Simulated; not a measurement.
# One crystal, many levels of theory: GaAs (F-43m)

Wanted: a ladder of band gaps for GaAs (F-43m), cheapest first.

Method: density functionals, hybrids and G0W0, plane waves, PAW.

**The experiments to reproduce.**

- Gap 1.51 eV: band-edge emission energy from PL (direct gap at Gamma); photoluminescence, 633 nm excitation; 77 K; bulk crystal (MBE GaAs matrix around a thin InAs wetting layer on semi-insulating GaAs (100)) (“Photoluminescence of InAs/GaAs quantum dots under direct two-photon excitation”, 2020, pmc:7331710).

- Gap 1.412 ± 0.01 eV: direct gap E0 at Gamma from ellipsometry; variable-angle spectroscopic ellipsometry, parametric critical-point fit; 300 K; bulk crystal (semi-insulating GaAs(001) reference substrate with native oxide) (“Evidence of valence band perturbations in GaAsN/GaAs(001): A combined variable-angle spectroscopic ellipsometry and modulated photoreflectance investigation”, 2008, arxiv:0805.2212).

- Gap 1.42 eV: band-edge photoluminescence emission energy of the GaAs substrate; time-integrated photoluminescence; 300 K; bulk crystal ((001) GaAs substrate beneath GaBiAs epilayers) (“Investigation of the anisotropic electron g factor as a probe of the electronic structure of GaBixAs1-x/GaAs epilayers”, 2014, arxiv:1409.8467).

- Gap 1.418 ± 0.005 eV: direct gap E0 at Gamma from PR; modulated photoreflectance, low-field lineshape fit; 300 K; bulk crystal (semi-insulating GaAs(001) reference substrate) (“Evidence of valence band perturbations in GaAsN/GaAs(001): A combined variable-angle spectroscopic ellipsometry and modulated photoreflectance investigation”, 2008, arxiv:0805.2212).

Most raw output is cut from this account.

In doubt: masses and optical values from hybrid runs of this build are listed as unsure (step 7), which bears on the screening that GW takes from such a start.

## (1) Set-up

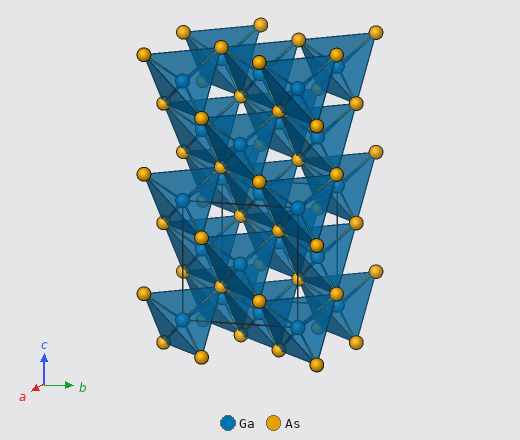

The starting structure, seen slightly off an axis (gallium blue, arsenic orange). 1×1×2 cells are drawn. This picture shows the conventional cell, with its axes. Some periodic images of atoms are drawn too.

Structure file:

```cif
data_structure
_symmetry_space_group_name_H-M 'F-43m'
_symmetry_Int_Tables_number 216
_cell_length_a 5.6537
_cell_length_b 5.6537
_cell_length_c 5.6537
_cell_angle_alpha 90.000
_cell_angle_beta 90.000
_cell_angle_gamma 90.000
_cell_volume 180.72
loop_
_atom_site_label
_atom_site_type_symbol
_atom_site_symmetry_multiplicity
_atom_site_Wyckoff_symbol
_atom_site_fract_x
_atom_site_fract_y
_atom_site_fract_z
_atom_site_occupancy
Ga1 Ga 4 a 0.00000 0.00000 0.00000 1
As1 As 4 d 0.25000 0.25000 0.75000 1
```

The cell and positions come from the Crystallography Open Database and are kept as given unless a step says otherwise.

## (2) PBE on the 8×8×8 mesh

The cheap functional maps the bands first; the places of the edges decide which points the dearer methods must see.

This step: DFT, PBE, plane waves, PAW; PAW set soft_1.

File input.yaml:

```yaml
crystal:
  lattice:
    - [0.0, 2.82685, 2.82685]
    - [2.82685, 0.0, 2.82685]
    - [2.82685, 2.82685, 0.0]
  atoms:
    - { symbol: Ga, position: [0.0, 0.0, 0.0] }
    - { symbol: As, position: [0.25, 0.25, 0.25] }
kpoints:
  mp_grid: { grid: [8, 8, 8] }
  band_path:
    path:
      - [[0.0, 0.0, 0.0], [-0.5, -0.5, 0.0], [-0.375, -0.375, 0.25]]
      - [[-0.375, 0.0, 0.375], [0.0, 0.0, 0.0], [0.0, 0.0, 0.5], [-0.5, -0.25, 0.25], [-0.5, -0.5, 0.0]]
    npoints: 10
hamiltonian:
  xc: pbe
  pseudopotentials: { kind: paw, paw: { folder: soft_1 } }
scf:
  occupations: { method: fermi_dirac, width: 0.02 }
  n_extra_bands: 4
output:
  eigenvalues: true
  write_density: true
  write_potential: true
  elf: true
  volumetric_format: npy
```

Run with:

```sh
$ dft run input.yaml --threads 3 --pin off --max-ram 92160MiB --backend cuda --events-out ev --progress --plain --runs-dir out --devices 1 --max-vram 13GiB
```

Elapsed: 11 s, on 1 × NVIDIA H100 80GB HBM3 (shared by 6 runs) with 3 threads of AMD EPYC 7R13 (Zen 3), shared host; peak memory 0.92 GiB; 3.4 s of CPU time.

Numbers from this step:

```
filled bands         : 14
gap                  : 0.5181 eV
valence top at       : Γ
conduction bottom at : Γ
least direct gap     : 0.5181 eV
```

The gap is direct, at Γ.

## (3) PBE+SOC on the 8×8×8 mesh

Spin-orbit coupling can split or shift the edges; a non-collinear run measures by how much.

This step: DFT, PBE with spin-orbit coupling, plane waves, PAW; PAW set soft_1.

File input.yaml:

```yaml
crystal:
  lattice:
    - [0.0, 2.82685, 2.82685]
    - [2.82685, 0.0, 2.82685]
    - [2.82685, 2.82685, 0.0]
  atoms:
    - { symbol: Ga, position: [0.0, 0.0, 0.0] }
    - { symbol: As, position: [0.25, 0.25, 0.25] }
kpoints:
  mp_grid: { grid: [8, 8, 8] }
  band_path:
    path:
      - [0.0, 0.0, 0.0]
      - [-0.5, -0.5, 0.0]
      - [-0.375, -0.375, 0.25]
      - [-0.375, 0.0, 0.375]
      - [0.0, 0.0, 0.5]
      - [-0.5, -0.25, 0.25]
    npoints: 1
hamiltonian:
  xc: pbe
  pseudopotentials: { kind: paw_fr, paw: { folder: soft_1 } }
scf:
  occupations: { method: fermi_dirac, width: 0.02 }
  n_extra_bands: 8
magnetization:
  noncollinear: true
  spin_orbit: true
output:
  eigenvalues: true
```

It took 9.3 s on 1 × NVIDIA H100 80GB HBM3 (shared by 6 runs) with 3 threads; peak memory 1 GiB; 7.9 s of CPU time.

This step gave:

* gap: 0.4101 eV
* valence top at: Γ
* conduction bottom at: Γ
* least direct gap: 0.4101 eV

The gap stands −0.11 eV against PBE.

## (4) HSE06 on the 4×4×4 mesh

HSE06 mixes in a quarter of exact exchange at short range. Exchange couples all pairs of k points, which makes a full band path dear, so levels are read on the mesh and at chosen points.

This step: DFT, HSE06, plane waves, PAW; PAW set soft_1.

input.yaml, the sections that differ from step 3:

```yaml
kpoints:
  mp_grid: { grid: [4, 4, 4] }
  band_path:
    path:
      - [0.0, 0.0, 0.0]
      - [-0.5, -0.5, 0.0]
      - [-0.375, -0.375, 0.25]
      - [-0.375, 0.0, 0.375]
      - [0.0, 0.0, 0.5]
      - [-0.5, -0.25, 0.25]
    npoints: 1
hamiltonian:
  xc: hse06
  pseudopotentials: { kind: paw, paw: { folder: soft_1 } }
scf:
  occupations: { method: fixed }
  n_extra_bands: 4
# crystal, output: as in step 3
# magnetization: removed
```

Wall time 21 s (1 × NVIDIA H100 80GB HBM3 (shared by 6 runs) with 3 threads); peak memory 1 GiB.

Numbers from this step:

```
gap                  : 1.474 eV
valence top at       : Γ
conduction bottom at : Γ
least direct gap     : 1.474 eV
```

The gap stands +0.96 eV against PBE.

## (5) HSE06+SOC on the 4×4×4 mesh

This step: DFT, HSE06 with spin-orbit coupling, plane waves, PAW; PAW set soft_1.

input.yaml, the sections that differ from step 4:

```yaml
hamiltonian:
  xc: hse06
  pseudopotentials: { kind: paw_fr, paw: { folder: soft_1 } }
scf:
  occupations: { method: fermi_dirac, width: 0.02 }
  n_extra_bands: 8
magnetization:
  noncollinear: true
  spin_orbit: true
output:
  eigenvalues: true
  write_density: true
  write_potential: true
  elf: true
  volumetric_format: npy
# crystal, kpoints: as in step 4
```

Wall time 28 s (1 × NVIDIA H100 80GB HBM3 (shared by 6 runs) with 3 threads); peak memory 1.4 GiB; 46 s of CPU time.

This step gave:

| Item | Value |
| --- | --- |
| gap | 1.356 eV |
| valence top at | Γ |
| conduction bottom at | Γ |
| least direct gap | 1.356 eV |

The gap stands −0.12 eV against HSE06.

## (6) G0W0@PBE, 8×8×8 mesh, 759 empty bands, screening to 380 eV, hard PAW files

G0W0 replaces the xc potential by the self-energy, built once from these orbitals. Only a window of levels is corrected, while the sums run over the empty bands that the input names. This step takes hard PAW files.

This step: G0W0 on PBE, plane waves, PAW.

File input.yaml:

```yaml
crystal:
  lattice:
    - [0.0, 2.82685, 2.82685]
    - [2.82685, 0.0, 2.82685]
    - [2.82685, 2.82685, 0.0]
  atoms:
    - { symbol: Ga, position: [0.0, 0.0, 0.0] }
    - { symbol: As, position: [0.25, 0.25, 0.25] }
kpoints:
  mp_grid: { grid: [8, 8, 8] }
hamiltonian:
  xc: pbe
  pseudopotentials: { kind: paw, source: dft }
scf:
  occupations: { method: fixed }
gw:
  n_empty_bands: 759
  ecut_chi: 380
  qp_bands: [v2, c2]
  qp_kpoints: band_edges
  screening: { model: contour_deformation }
```

It took 8.8 min on 1 × NVIDIA H100 80GB HBM3 (shared by 6 runs) with 3 threads; peak memory 6.1 GiB; 11 min of CPU time.

This step gave:

```
bands summed                                 : 777
RPA ε∞ on this mesh (eigenvalues)            : 27.90, 27.90, 27.90
plane waves in the screening matrix          : 749
G0W0 gap on the mesh                         : 1.220 eV
k of the valence top                         : 0, 0, 0
k of the conduction bottom                   : 0, 0, 0
starting gap on the mesh                     : 0.5203 eV
least direct G0W0 gap on the computed points : 1.220 eV
```

The gap on the mesh goes from 0.52 eV to 1.22 eV, a correction of +0.70 eV. Between the two edge states, bare exchange in place of the xc potential would open the gap by 5.24 eV, and correlation takes back 4.54 eV.

## (7) G0W0@HSE06, 8×8×8 mesh, 405 empty bands, screening to 250 eV, hard PAW files

One-shot GW remembers its start. Another functional's orbitals and levels show by how much. Bands and cutoff are not those of the step before, so part of the change comes from them.

This step: G0W0 on HSE06, plane waves, PAW.

Changes to input.yaml since step 6:

```diff
@@ -11,3 +11,3 @@
 hamiltonian:
-  xc: pbe
+  xc: hse06
   pseudopotentials: { kind: paw, source: dft }
@@ -16,4 +16,4 @@
 gw:
-  n_empty_bands: 759
-  ecut_chi: 380
+  n_empty_bands: 405
+  ecut_chi: 250
   qp_bands: [v2, c2]
```

Wall time 8.7 min (1 × NVIDIA H100 80GB HBM3 (shared by 6 runs) with 3 threads); peak memory 12 GiB.

Numbers from this step:

- bands summed: 423
- RPA ε∞ on this mesh (eigenvalues): 10.23, 10.23, 10.23
- plane waves in the screening matrix: 411
- G0W0 gap on the mesh: 1.688 eV
- k of the valence top: 0, 0, 0
- k of the conduction bottom: 0, 0, 0
- starting gap on the mesh: 1.418 eV
- least direct G0W0 gap on the computed points: 1.688 eV

Against the run with 8×8×8 mesh, 759 empty bands, screening to 380 eV, hard PAW files on PBE, the gap moves by +0.47 eV, while the start moved by +0.90 eV.

## (8) All levels together

Times are wall times on 1 × NVIDIA H100 80GB HBM3 (shared by 6 runs) with 3 threads of AMD EPYC 7R13 (Zen 3), shared host, good to a factor of about two. G0W0 rows are gaps on the mesh, lowered by the amount that the mesh misses the start's edges, a rough step that assumes the same correction there, and left as they are where G0W0 moved an edge. Each GW time includes its own self-consistent start, and the row with a band path holds that path's cost.

```csv
level,mesh,"empty bands, cutoff",gap (eV),least direct gap (eV),time
PBE,8×8×8,-,0.52,0.52,11 s
PBE+SOC,8×8×8,-,0.41,0.41,9.3 s
HSE06,4×4×4,-,1.47,1.47,21 s
HSE06+SOC,4×4×4,-,1.36,1.36,28 s
G0W0@PBE,8×8×8,"759, 380 eV",1.22,-,8.8 min
G0W0@HSE06,8×8×8,"405, 250 eV",1.69,-,8.7 min
```

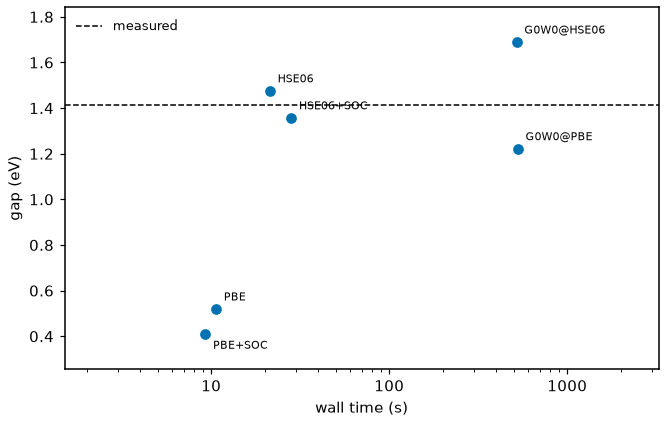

Gap against wall time for each level.

## (9) What came out

```yaml
pbe: 0.52 eV
pbe_soc: 0.41 eV
hse06: 1.47 eV
hse06_soc: 1.36 eV
g0w0_pbe: 1.22 eV (777 bands)
g0w0_hse06: 1.69 eV (423 bands)
how_g0w0_is_read: gap on the mesh, lowered by the amount that the mesh misses the start's edges, a rough step that assumes the same correction there
known_limits: not at the basis limit; mesh may overstate the screening; no spin-orbit coupling; coarse k mesh
```

**Reading.** The lowest rung within 0.25 eV of the measured gap is HSE06 (1.37 eV with the spin-orbit change added). Of the functionals, HSE06 lies nearest G0W0@PBE (+0.25 eV), at 0.041 times its time. The G0W0 values span 0.47 eV over their starting points, which themselves span 0.90 eV; the highest and lowest are at different counts of bands, so the spread is not like for like. Spin-orbit coupling changes the PBE gap by −0.11 eV; only rows marked SOC hold it. The G0W0 rows differ in bands and cutoff, so their differences hold a basis part of either sign. Against experiment, by G0W0@PBE: the direct gap of 1.22 eV lies −0.29 eV from the measured 1.51 eV (exciton, 77 K, 2020); the direct gap of 1.22 eV lies −0.19 eV from the measured 1.412 ± 0.01 eV (direct, 300 K, 2008); the direct gap of 1.22 eV lies −0.20 eV from the measured 1.42 eV (exciton, 300 K, 2014); the direct gap of 1.22 eV lies −0.20 eV from the measured 1.418 ± 0.005 eV (direct, 300 K, 2008). An exciton line or allowed optical edge lies below the quasiparticle gap by the binding energy; a forbidden edge can push the onset above it. Against 1.42 eV, the median of the reports other than exciton lines (an optical edge can lie above the fundamental gap where that is forbidden), the errors run, with the spin-orbit change of −0.11 eV added to the rows that lack it: HSE06 −0.05, HSE06+SOC −0.06, G0W0@HSE06 +0.16, G0W0@PBE −0.30, PBE −1.00, PBE+SOC −1.00 eV. The calculation has static nuclei and no excitons; a measured gap holds zero-point and thermal motion, which mostly lowers it. Bands and cutoff are finite, so the gap is not at the basis limit. The miss can reach some tenths of an eV and take either sign; the mesh is an error of its own. The 8×8×8 mesh is coarse for this cell (its supercell is 32 Å along the shortest edge). The RPA ε∞ on it, from the PBE start, is 27.90; such meshes misread the long-range screening, most where the gap is narrow. For the PBE start: The RPA ε∞ on this mesh reaches over 25; with a narrow direct gap a coarse mesh can overstate it, and the correction is then too small.

[Paths, hosts, dates, memory and timing lines, banners, echoed tables and standing remarks are left out of the program output.]

[Logs are printed without paths, hosts, clocks, repeated set-up lines and the standing remarks that a program may print on its own settings, such as how far it seeks lower states.]

[Runs of the session that timed out or met a known fault of the program may be left out.]

[Cells called generated may have been cut or substituted from an entry of the Crystallography Open Database or the Materials Project.]

[Hosts, paths, dates, database ids (printed as entryN), source tags and the programs' standing remarks are cut or masked in the printed files.]
